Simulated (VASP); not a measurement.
# Electronic density of states of BN

BN in the cubic space group F4̄3m; a = 3.613 Å. Calculated in VASP with the r²SCAN functional (a plane-wave cutoff of 520 eV and 22 × 22 × 22 k-points). The cell was relaxed with r²SCAN. Zero is the top of the valence band.

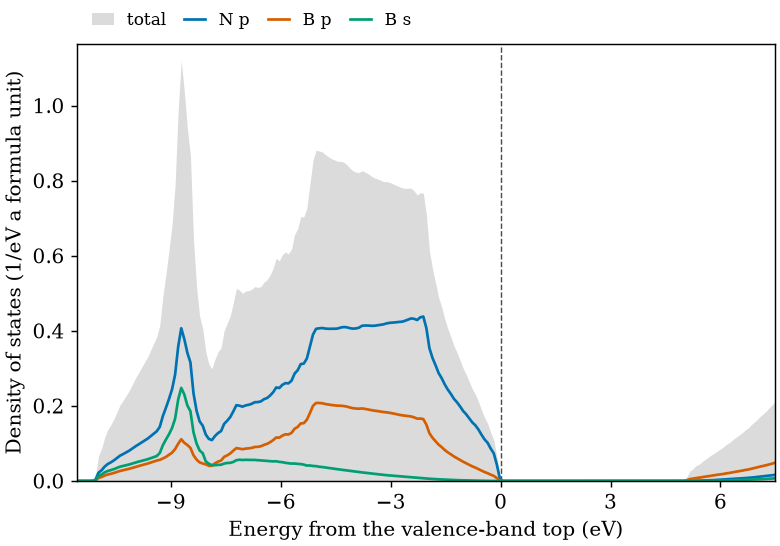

Between 0 and 4.98 eV the mesh has no states: that is the gap. The filled states reach without a break from zero down to about −11.1 eV and hold 6 electrons a formula unit; taken together they are mainly N p (about 45 %). The run's other 2 electrons a formula unit lie deeper. r²SCAN as a rule gives too small a gap, so the measured one is probably larger. Shares are parts of the total, and like the curves by orbital they count only what lies inside spheres round the atoms. BN usually takes another structure.

Cost of the run (VASP, SCF and DOS, r2SCAN, BN, 2 atoms, k-mesh 22×22×22, cutoff 520 eV): 2.3 min of wall time on 2 MPI ranks of AMD EPYC 9R14 (Zen 4), shared host.
